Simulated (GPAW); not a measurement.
# CuI: electron bands

CuI in the hexagonal space group P6₃mc, with a = 4.310 Å and c = 7.090 Å. The plot shows bands calculated in GPAW with the LDA functional (a plane-wave cutoff of 600 eV). Dots are the computed points. Zero is the top of the valence band.

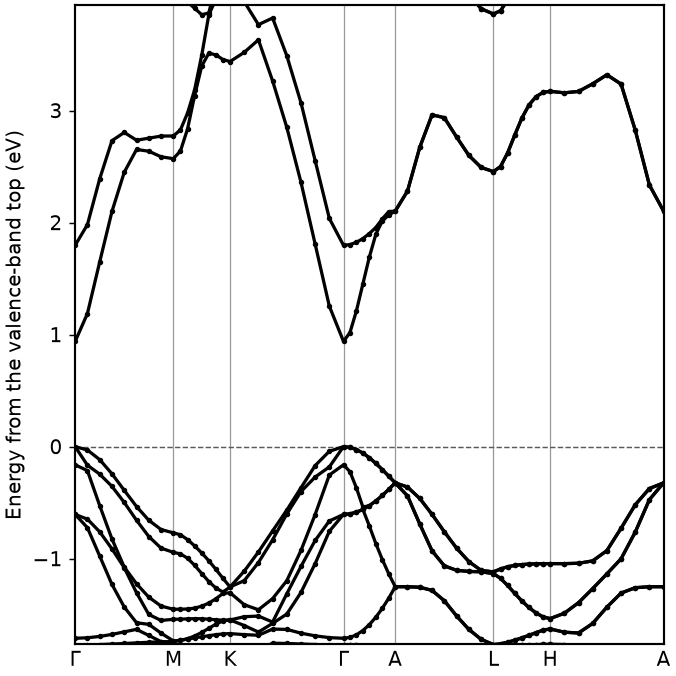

## Exercises

1. Where on the path is the highest filled state?
2. Where is the bottom of the conduction band?
3. Is the gap on this path direct, and how large is it?

## Answers

1. At Γ.
2. At Γ.
3. Direct, 0.94 eV.

Gaps from LDA tend to fall short of measured ones, often by a third or more. The run leaves out spin–orbit coupling, which for I splits and shifts bands noticeably.

Wall times in the study that this comes from, which may hold more runs than are used here (GPAW, LDA, CuI, 4 atoms, cutoff 600 eV), all on 4 MPI ranks of Arm Neoverse V1, shared host:

| run | k-mesh | wall time |
| --- | --- | --- |
| SCF | 6×6×4 | 12 s |
| bands | – | 30 s |

Each time is that of one step. Some steps read the files of earlier runs, which need not all be listed here.
